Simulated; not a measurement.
# LiCl: infrared lines

LiCl, cubic, space group Fm3̄m (No. 225), with a = 4.972 Å. The modes were computed with LDA by density-functional perturbation theory on 4 × 4 × 4 wavevectors. Each line is drawn with a width of 12 cm⁻¹, chosen for the plot; the lines are those of transverse modes, and the longitudinal ones of polar modes lie higher.

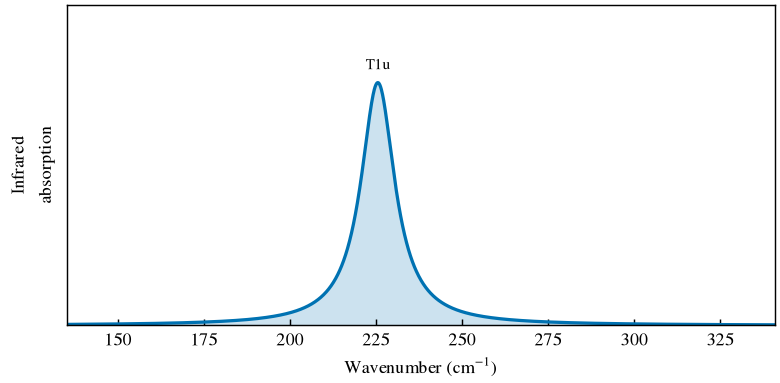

With two atoms in the primitive cell there are 3 optical modes. The two transverse ones lie at 225.6 cm⁻¹; the longitudinal one is lifted by its electric field. The vibrations raise the dielectric constant from 3.18 (electrons alone) to 10.56. By the Lyddane–Sachs–Teller relation the longitudinal partner of the single infrared mode then lies at 411 cm⁻¹.

Cost of the run (DFPT phonons, LDA, LiCl, 2 atoms, k-mesh 8×8×8, cutoff 1006.8 eV, q-mesh 4×4×4): 1.7 min of wall time on 2 threads of Intel Xeon Platinum 8375C at 2.90GHz (Ice Lake), shared host.
